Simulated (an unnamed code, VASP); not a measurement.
# Cross-check of Te4Pt3 between VASP and the unnamed code

Wanted: the spread between two codes on one cell, functional and k mesh.

Method: plane waves, with VASP 6.6.1 beside it; single point at PBEsol, in the unnamed code.

## (1) The structure

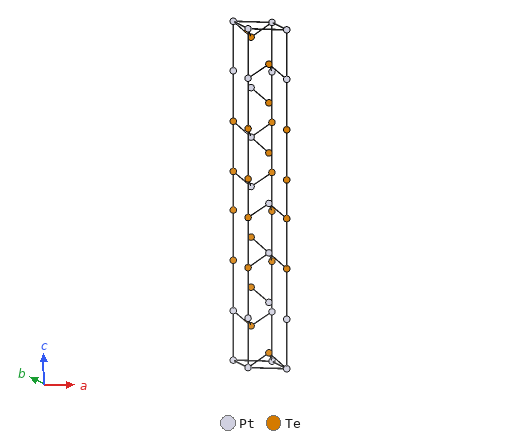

The cell as given, slightly off an axis (platinum light grey, tellurium orange). This picture shows the conventional cell, with its axes. Bonds to atoms that aren't drawn are left out. Some periodic images of atoms are drawn too.

As a file:

```xyz
7
Lattice="1.9940 1.1512 11.7967 -1.9940 1.1512 11.7967 0.0000 -2.3025 11.7967" Properties=species:S:1:pos:R:3 pbc="T T T"
Pt    0.0000    0.0000   30.2231
Pt    0.0000    0.0000    5.1669
Pt    0.0000    0.0000    0.0000
Te    0.0000    0.0000   24.9500
Te    0.0000    0.0000   10.4401
Te    0.0000    0.0000   19.7122
Te    0.0000    0.0000   15.6778
```

## (2) VASP: single point, PBEsol

A single point gives forces, pressure and levels at one fixed geometry, so differences don't come from the geometry; what else differs is listed under the comparison.

Lines of VASP's logs that name or quote its potential files are left out.

The input, INCAR:

```
SYSTEM = Te4Pt3
PREC = Accurate
ENCUT = 400
EDIFF = 1E-05
NELM = 100
ISMEAR = 0
SIGMA = 0.05
LREAL = .FALSE.
ALGO = Normal
GGA = PS
NBANDS = 34
LORBIT = 11
LWAVE = .FALSE.
LCHARG = .FALSE.
KPAR = 4
```

The input, POSCAR:

```
Te4Pt3
1.0
    1.9940000000      1.1512364368     11.7966666667
   -1.9940000000      1.1512364368     11.7966666667
    0.0000000000     -2.3024728735     11.7966666667
Pt Te
3 4
Direct
    0.8540000000      0.8540000000      0.8540000000
    0.1460000000      0.1460000000      0.1460000000
    0.0000000000      0.0000000000      0.0000000000
    0.7050000000      0.7050000000      0.7050000000
    0.2950000000      0.2950000000      0.2950000000
    0.5570000000      0.5570000000      0.5570000000
    0.4430000000      0.4430000000      0.4430000000
```

The input, KPOINTS:

```
Automatic mesh
0
Gamma
6 6 6
0 0 0
```

The projector-augmented-wave data sets are Pt and Te (PBE family, release 64).

Launch:

```bash
> mpirun -np 4 vasp_std
```

Numbers of over 12 decimals in the logs are rounded to 6 here.

The program printed:

```text
[banner, memory and clock lines left out]
running    4 mpi-ranks, on    1 nodes
 distrk:  each k-point on    1 cores,    4 groups
 distr:  one band on    1 cores,    1 groups

 POSCAR found type information on POSCAR PtTe
 POSCAR found :  2 types and       7 ions
|                                                                             |
|               ----> ADVICE to this user running VASP <----                  |
|                                                                             |
|     You enforced a specific xc type in the INCAR file but a different       |
|     [... a line on the potential file left out ...]
|     I HOPE YOU KNOW WHAT YOU ARE DOING!                                     |
|                                                                             |

 LDA part: xc-table for (Slater+PW92), standard interpolation
 POSCAR, INCAR and KPOINTS ok, starting setup
 FFT: planning ... GRIDC
 FFT: planning ... GRID_SOFT
 FFT: planning ... GRID
 WAVECAR not read
 entering main loop
       N       E                     dE             d eps       ncg     rms          rms(c)
DAV:   1     0.249551793407E+03    0.24955E+03   -0.20079E+04  2208   0.112E+03
DAV:   2    -0.237670035555E+02   -0.27332E+03   -0.26443E+03  2622   0.225E+02
DAV:   3    -0.386292053513E+02   -0.14862E+02   -0.14570E+02  2610   0.510E+01
DAV:   4    -0.389124410291E+02   -0.28324E+00   -0.28220E+00  2658   0.780E+00
DAV:   5    -0.389181177075E+02   -0.56767E-02   -0.56713E-02  2558   0.110E+00    0.209E+01
DAV:   6    -0.379397700192E+02    0.97835E+00   -0.49993E+00  2344   0.149E+01    0.131E+01
DAV:   7    -0.377796098740E+02    0.16016E+00   -0.18083E+00  2240   0.101E+01    0.418E+00
DAV:   8    -0.376411963526E+02    0.13841E+00   -0.45313E-01  2286   0.502E+00    0.161E+00
DAV:   9    -0.376381287901E+02    0.30676E-02   -0.71997E-02  2370   0.148E+00    0.845E-01
DAV:  10    -0.376373326766E+02    0.79611E-03   -0.68746E-03  2430   0.486E-01    0.261E-01
DAV:  11    -0.376370027813E+02    0.32990E-03   -0.21022E-03  2514   0.319E-01    0.116E-01
DAV:  12    -0.376369723891E+02    0.30392E-04   -0.43180E-04  2550   0.146E-01    0.317E-02
DAV:  13    -0.376369721887E+02    0.20042E-06   -0.35074E-05  1652   0.325E-02
   1 F= -.37636972E+02 E0= -.37635759E+02  d E =-.242653E-02
```

From OUTCAR (step 2):

```text
ion  position               nearest neighbor table
   1  0.854  0.854  0.854-   6 2.64   6 2.64   6 2.64   2 2.73   2 2.73   2 2.73   7 3.59   7 3.59
                             7 3.59
   2  0.146  0.146  0.146-   7 2.64   7 2.64   7 2.64   1 2.73   1 2.73   1 2.73   6 3.59   6 3.59
                             6 3.59
   3  0.000  0.000  0.000-   4 2.67   5 2.67   4 2.67   4 2.67   5 2.67   5 2.67
   4  0.705  0.705  0.705-   3 2.67   3 2.67   3 2.67   7 3.42   7 3.42   7 3.42   5 3.56   5 3.56
                             5 3.56
   5  0.295  0.295  0.295-   3 2.67   3 2.67   3 2.67   6 3.42   6 3.42   6 3.42   4 3.56   4 3.56
                             4 3.56
   6  0.557  0.557  0.557-   1 2.64   1 2.64   1 2.64   5 3.42   5 3.42   5 3.42   2 3.59   2 3.59
                             2 3.59
   7  0.443  0.443  0.443-   2 2.64   2 2.64   2 2.64   4 3.42   4 3.42   4 3.42   1 3.59   1 3.59
                             1 3.59

  LATTYP: Found a trigonal (rhomboedric) cell.
 ALAT       =    12.0192647770
 COS(alpha) =     0.9449541606

 Subroutine GETGRP returns: Found 12 space group operations
 (whereof 12 operations were pure point group operations)

The static configuration has the point symmetry D_3d.

 Found     32 irreducible k-points:

   k-points           NKPTS =     32   k-points in BZ     NKDIM =     32   number of bands    NBANDS=     34

   dimension x,y,z NGX =    80 NGY =   80 NGZ =   80
   dimension x,y,z NGXF=   160 NGYF=  160 NGZF=  160

   ENCUT  =  400.0 eV  29.40 Ry    5.42 a.u.  19.60 19.60 19.60*2*pi/ulx,y,z

   NELECT =      54.0000    total number of electrons

 k-points in reciprocal lattice and weights: Automatic mesh
   0.00000000  0.00000000  0.00000000       0.005
   0.16666667  0.00000000  0.00000000       0.028
   0.33333333  0.00000000  0.00000000       0.028
   0.50000000  0.00000000 -0.00000000       0.014
   0.16666667  0.16666667  0.00000000       0.028
   0.33333333  0.16666667 -0.00000000       0.056
   0.50000000  0.16666667  0.00000000       0.056
  -0.33333333  0.16666667  0.00000000       0.056
  -0.16666667  0.16666667  0.00000000       0.028
[...]
-0.33333333  0.50000000  0.33333333       0.028
   0.50000000  0.50000000  0.50000000       0.005

 average (electrostatic) potential at core
       1 -65.2534       2 -65.2534       3 -66.0438       4 -86.4073       5 -86.4073
       6 -86.3466       7 -86.3466

 E-fermi :   8.4396

 k-point     1 :       0.0000    0.0000    0.0000
  band No.  band energies     occupation
    ...
     20       6.6742      2.00000
     21       6.6742      2.00000
     22       6.8475      2.00000
     23       7.7945      2.00000
     24       7.7945      2.00000
     25       9.0263      0.00000
     26       9.0263      0.00000
     27       9.6341      0.00000
     28      10.4848      0.00000
     29      10.4848      0.00000
    ...

 k-point     2 :       0.1667    0.0000    0.0000
  band No.  band energies     occupation
    ...
     21       6.8021      2.00000
     22       6.9363      2.00000
     23       7.4412      2.00000
     24       7.5191      2.00000
     25       7.7124      2.00000
     26       8.5370      0.00587
     27       9.0034      0.00000
     28       9.5249      0.00000
     29       9.7474      0.00000
     30      10.2434      0.00000
    ...

 k-point     3 :       0.3333    0.0000    0.0000
  band No.  band energies     occupation
    ...
     23       6.5665      2.00000
     24       6.7371      2.00000
     25       7.0741      2.00000
     26       7.3701      2.00000
     27       7.9164      2.00000
     28       8.9336      0.00000
     29       9.8033      0.00000
     30       9.8831      0.00000
     31      10.4512      0.00000
     32      11.1512      0.00000
    ...

  Total       -1.2819362     -1.2819362     -1.5266444      0.0000000     -0.0000000     -0.0000000
  in kB      -12.6408637    -12.6408637    -15.0538727      0.0000000     -0.0000000     -0.0000000
  external PRESSURE =     -13.4452000 kB  Pullay stress =       0.0000000 kB

  energy-cutoff  :      400.00
  volume of cell :      162.48
      direct lattice vectors                 reciprocal lattice vectors
     1.994000000  1.151236437 11.796666667     0.250752257  0.144771883  0.028256570
    -1.994000000  1.151236437 11.796666667    -0.250752257  0.144771883  0.028256570
     0.000000000 -2.302472874 11.796666667     0.000000000 -0.289543766  0.028256570

 POSITION                                       TOTAL-FORCE (eV/Angst)
 -----------------------------------------------------------------------------------
      0.00000      0.00000     30.22306         0.000000      0.000000      0.196860
      0.00000      0.00000      5.16694         0.000000     -0.000000     -0.196860
      0.00000      0.00000      0.00000         0.000000     -0.000000     -0.000000
      0.00000      0.00000     24.94995         0.000000      0.000000      0.081149
      0.00000      0.00000     10.44005         0.000000     -0.000000     -0.081149
      0.00000      0.00000     19.71223         0.000000     -0.000000     -0.746207
      0.00000      0.00000     15.67777         0.000000      0.000000      0.746207
 -----------------------------------------------------------------------------------
    total drift:                                0.000000     -0.000000      0.000000

  FREE ENERGIE OF THE ION-ELECTRON SYSTEM (eV)
  ---------------------------------------------------
  free  energy   TOTEN  =       -37.6369721887 eV

  energy  without entropy=      -37.6345456622  energy(sigma->0) =      -37.63575893

 total charge
# of ion       s       p       d       tot
------------------------------------------
    1        0.662   0.549   8.116   9.328
    2        0.662   0.549   8.116   9.328
    3        0.685   0.668   8.105   9.457
    4        1.396   1.863   0.076   3.335
    5        1.396   1.863   0.076   3.335
    6        1.396   1.828   0.084   3.307
    7        1.396   1.828   0.084   3.307
--------------------------------------------------
tot          7.592   9.148  24.657  41.397

[... 3 further parts left out ...]
```

The run ends at a pressure of -1.34 GPa, with forces up to 0.75 eV/Å.

## (3) the unnamed code: single point, PBEsol

The unnamed code runs on its default PAW (the set named soft_2) files.

The same cell, functional, mesh and smearing now go to the unnamed code, which takes its cutoff from its data sets.

The input, input.yaml:

```yaml
crystal:
  lattice:
    - [1.994, 1.1512364368, 11.7966666667]
    - [-1.994, 1.1512364368, 11.7966666667]
    - [0.0, -2.3024728735, 11.7966666667]
  atoms:
    - { symbol: Pt, position: [0.854, 0.854, 0.854] }
    - { symbol: Pt, position: [0.146, 0.146, 0.146] }
    - { symbol: Pt, position: [0.0, 0.0, 0.0] }
    - { symbol: Te, position: [0.705, 0.705, 0.705] }
    - { symbol: Te, position: [0.295, 0.295, 0.295] }
    - { symbol: Te, position: [0.557, 0.557, 0.557] }
    - { symbol: Te, position: [0.443, 0.443, 0.443] }
hamiltonian:
  xc: pbesol
  pseudopotentials: { kind: paw }
kpoints:
  mp_grid: { grid: [6, 6, 6] }
scf:
  occupations: { method: gaussian, width: 0.05 }
  n_extra_bands: 5
output:
  forces: true
  stress: true
  eigenvalues: true
```

Launch:

```bash
> dft run input.yaml --threads 4 --pin off --max-ram 9216MiB --backend cpu --events-out ev --progress --plain --runs-dir out
```

The program printed:

```text
basis.fft_grid_basis auto: the FFT boxes are laid along the combinations [[1, 0, -1], [0, 1, -1], [0, 0, 1]] of the cell's own vectors, 3.988, 3.988 and 12.019 Å long. The dense box has 27×27×81 points. Along the cell's own vectors, as sized, it would have 81×81×81, 9.00 times as many. Of the 12 symmetry operations that the crystal satisfies within crystal.symmetry.tolerance (time reversal apart; of a slab, those tha [...]
scf.n_extra_bands = 5 over 59 filled bands (N_el = 118.0): the run solves 64 bands
Engine: dft, aarch64-unknown-linux-gnu
Pseudopotentials: kind: paw
Pseudopotential: Pt, paw, valence charge 18, recommended cutoff 420 eV (normal), Pt.paw
Pseudopotential: Te, paw, valence charge 16, recommended cutoff 420 eV (normal), Te.paw
Functional definition: PBEsol
  exchange = pbesol_x
  correlation = pbesol_c
Crystal: 7 atoms, lattice volume = 162.480 Å³
Basis set: ecut = 420 eV, 3183 PW (Γ), FFT grids on a1−a3, a2−a3, a3, exchange–correlation on 54×54×162 points (8 copies of the dense FFT grid, shifted against one another)
Bands: 64, of which v1, the nominal top of the filled ones, is band 59 counted from 1 (58 counted from 0)
Symmetry: 12 space group operations
Space group: R-3m (ITA 166), of the structure as read, at distance tolerance 5.5e-5 Å
k-points: 32 of 216
Non-local potential: Pt, projectors of the file, l = 0: 3, l = 1: 2, l = 2: 2, l = 3: 1
Non-local potential: Te, projectors of the file, l = 0: 2, l = 1: 2, l = 2: 2, l = 3: 2
PAW form: soft (Blöchl's): semilocal exchange-correlation on the pseudo side does not see the compensation charge
PAW frozen core: Pt, regenerated for the run's functional, and the local potential with it (the file was generated under x = pbe(κ = 0.804, μ = 0.219515), c = pbe(β = 0.066725))
PAW frozen core: Te, regenerated for the run's functional, and the local potential with it (the file was generated under x = pbe(κ = 0.804, μ = 0.219515), c = pbe(β = 0.066725))
PAW one-centre angular grid: Pt, 590 points (default); XC on 64 Gauss nodes
PAW one-centre angular grid: Te, 590 points (default); XC on 64 Gauss nodes
Initial density: superposition of atomic densities (neutral atoms: chi_scale 0, normalization atom), corrected by the library's trained network
Initial wavefunctions: pseudopotential atomic-orbital guess
Functional: x = pbesol(κ = 0.804, μ = 0.123457), c = pbesol(β = 0.046)
SCF iter   1: F=—  HF=-64760.134922 eV  |F-HF|=—  |Δ(HF+E_count)|=         —  Δρ=4.54e-3  dr2=6.48e-2  ethr=1.77e-3  ⟨swp⟩=6.0  Hψ=7874  notcnv=0
preconditioner: auto → LDOS  [insulator: Δε(μ)=0.064 eV  Ē_g=6.396 eV  σ=0.050 eV  W_gap=0.56  n_scr=50 (ndim 8)  ℏωp=21.4 eV  f_vac=0.013  D(μ)=1.95/eV (n_scr^D=4)  ε∞_Penn≈12.2  β→1.0]
SCF iter   2: F=—  HF=-64760.137082 eV  |F-HF|=—  |Δ(HF+E_count)|=   2.16e-3  Δρ=4.40e-3  dr2=4.79e-2  ethr=5.49e-5  ⟨swp⟩=3.0  Hψ=4549  notcnv=0  defer=26
preconditioner: auto → Resta (q_TF=auto, 2.587 Å⁻¹)  ε∞=12.2  [insulator: Δε(μ)=0.077 eV  Ē_g=6.395 eV  σ=0.050 eV  W_gap=0.64  n_scr=50 (ndim 8)  ℏωp=21.4 eV  f_vac=0.010  D(μ)=1.94/eV (n_scr^D=4)  ε∞_Penn≈12.2  β→0.5]
SCF iter   3: F=—  HF=-64760.122886 eV  |F-HF|=—  |Δ(HF+E_count)|=   1.42e-2  Δρ=9.12e-4  dr2=9.62e-4  ethr=4.06e-5  ⟨swp⟩=2.0  Hψ=3660  notcnv=0  defer=26
SCF iter   4: F=—  HF=-64760.122926 eV  |F-HF|=—  |Δ(HF+E_count)|=   3.99e-5  Δρ=3.58e-4  dr2=2.36e-4  ethr=8.16e-7  ⟨swp⟩=2.3  Hψ=3507  notcnv=0  defer=26
SCF iter   5: F=—  HF=-64760.122952 eV  |F-HF|=—  |Δ(HF+E_count)|=   2.67e-5  Δρ=7.76e-5  dr2=2.23e-5  ethr=2.00e-7  ⟨swp⟩=2.0  Hψ=2756  notcnv=0  defer=26
SCF iter   6: F=—  HF=-64760.122967 eV  |F-HF|=—  |Δ(HF+E_count)|=   1.42e-5  Δρ=2.41e-5  dr2=1.27e-6  ethr=1.89e-8  ⟨swp⟩=2.0  Hψ=2859  notcnv=0  defer=26
SCF iter   7: F=—  HF=-64760.122967 eV  |F-HF|=—  |Δ(HF+E_count)|=   2.82e-7  Δρ=7.95e-6  dr2=1.37e-7  ethr=1.07e-9  ⟨swp⟩=2.0  Hψ=3503  notcnv=0  defer=26
SCF iter   8: F=-64760.122967 eV  HF=-64760.122967 eV  |F-HF|=2.91e-10  |Δ(HF+E_count)|=   2.56e-8  Δρ=2.02e-6  dr2=1.04e-8  ethr=8.47e-11  ⟨swp⟩=6.7  Hψ=7723  notcnv=0
SCF 1 converged in 8 iterations: F = -64760.122967 eV  dr2 = 1.04e-8
  greatest PAW one-centre occupation: 1.000 electrons in one spin orbital (limit 2), on the Pt atom at site 2 (counted from 0), in its partial waves of l = 0
SCF converged after 8 iterations
Free energy (F): -64760.122967 eV
Harris-Foulkes:  -64760.122967 eV  (|F-HF|=2.91e-10)
Internal energy: -64760.120554 eV  (E = F + TS)
E sigma→0 (E₀):  -64760.121760 eV
Entropy (-TS):   -0.002413 eV (-0.345 meV/atom)
Fermi energy:    14.156005 eV
--- Per-component energies (eV) ---
  E_band       = -1618.929236
  E_kinetic    = 2642.794531
  E_local      = -11310.376747  (includes V_loc(G=0)·N_el)
  E_nonlocal   = -623.439582
  E_hartree    = 5698.889804
  E_xc         = -1277.381772
  E_vxc        = -1327.814383  (∫ρ·V_xc dr)
  E_paw        = -46289.957268  (= ΣΔE_a)
  E_vpaw       = -2397.871177  (= ΣTr[D̂ρ^β])
  E_aug_tail   = -0.000156  (compensation charges beyond the density's cutoff)
  E_ewald      = -13603.009567
  E_core_change = 2.360204  (= ΣΔE_core)
  E_smearing   = -0.002413  (= −TS)
  E_closure    = 0.000000  (closes the sum)
  Σ components = -64760.122967   (vs F -64760.122967, Δ=0.00e0)
--- Forces (eV/Å), atoms counted from 1 ---
  atom   1  Pt     0.00000000     0.00000000     0.19477753
  atom   2  Pt     0.00000000    -0.00000000    -0.19477753
  atom   3  Pt     0.00000000     0.00000000    -0.00000000
  atom   4  Te     0.00000000     0.00000000     0.07850341
  atom   5  Te     0.00000000    -0.00000000    -0.07850341
  atom   6  Te     0.00000000    -0.00000000    -0.73951367
  atom   7  Te     0.00000000     0.00000000     0.73951367
  max |Σ_I F_I| component: 1.11e-16 eV/Å
--- Stress (GPa, compression-positive) ---
       -1.119445       0.000000       0.000000
        0.000000      -1.119445      -0.000000
        0.000000      -0.000000      -1.366429
  P = ⅓ Tr σ = -1.2018 GPa (-12.018 kbar)
--- Band table (eV; the first three rows and the last of 32) ---
  k-point 0: bands = [... 55 lower, 13.5122, 14.7443, 14.7443, 15.3425, 16.2053, 16.2053, 16.2861, 16.2861, ... 1 higher]
  k-point 1: bands = [... 55 lower, 13.2400, 13.4272, 14.2544, 14.7230, 15.2465, 15.4739, 15.9567, 16.6968, ... 1 higher]
  k-point 2: bands = [... 55 lower, 12.4496, 12.7902, 13.0897, 13.6368, 14.6525, 15.5315, 15.6040, 16.1766, ... 1 higher]
  k-point 31: bands = [... 55 lower, 13.4891, 14.1348, 14.9899, 14.9899, 15.5502, 15.5502, 16.7918, 16.7918, ... 1 higher]
```

It took 4.8 s on 4 threads of Arm Neoverse V1, shared host; peak memory 0.68 GiB.

Reading the cycles: dr2 is the Hartree energy of the density residual (eV), the measure of convergence; HF is the Harris–Foulkes estimate of the energy, which meets the free energy F at convergence.

The run ends at a pressure of -1.20 GPa, with forces up to 0.74 eV/Å.

## (4) Comparison

Known differences besides the PAW data sets themselves: the data sets hold 118 valence electrons in the unnamed code (default PAW (the set named soft_2) files) and 54 in VASP; the cutoff is 420 eV in the unnamed code and 400 eV in VASP; the unnamed code makes its cores anew for this functional, VASP keeps those of its PBE data sets; VASP leaves aspherical gradient terms in its spheres out (LASPH is not set), the unnamed code keeps them. Total energies have different zeros and are not compared.

Both answers:

```csv
quantity,unnamed code,VASP,difference
pressure (GPa),-1.20,-1.34,+0.14
```

Forces (eV/Å; atoms numbered as in POSCAR):

```csv
atom,"unnamed code x, y, z","VASP x, y, z"
Pt1,"0.000, 0.000, 0.195","0.000, 0.000, 0.197"
Pt2,"0.000, 0.000, -0.195","0.000, 0.000, -0.197"
Pt3,"0.000, 0.000, 0.000","0.000, 0.000, 0.000"
Te4,"0.000, 0.000, 0.079","0.000, 0.000, 0.081"
Te5,"0.000, 0.000, -0.079","0.000, 0.000, -0.081"
Te6,"0.000, 0.000, -0.740","0.000, 0.000, -0.746"
Te7,"0.000, 0.000, 0.740","0.000, 0.000, 0.746"
```

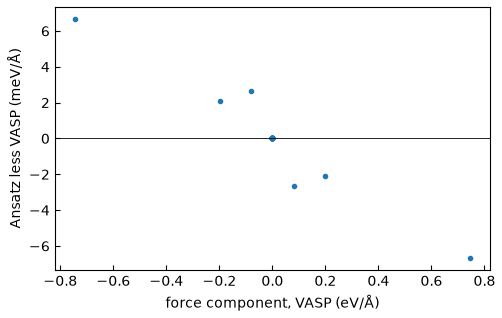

Difference of the force components against their size.

The forces differ by 2.3 meV/Å r.m.s., which is 1.0 % of the r.m.s. force of 0.24 eV/Å (both taken over all components). The unnamed code's pressure holds a Pulay correction of 0.04 GPa; VASP's holds none.

## (5) Summary of results

```yaml
r_m_s_force_difference_single_point_pbesol: 0.96 % of the r.m.s. force
```

The r.m.s. force difference is 0.96 % of the r.m.s. force (single point, PBEsol), within the 3 % picked in this series as the mark of a large difference. Differences of this kind measure data sets and numerical settings, not the functional's error against experiment.

[Lines on the potential files, build, host, timing and source positions are cut from VASP's logs without a mark.]

[Logs are printed without paths, hosts, clocks, repeated set-up lines and the standing remarks that a program may print on its own settings, such as how far it seeks lower states.]

[Hosts, paths, dates, database ids (printed as entryN), source tags and the programs' standing remarks are cut or masked in the printed files.]
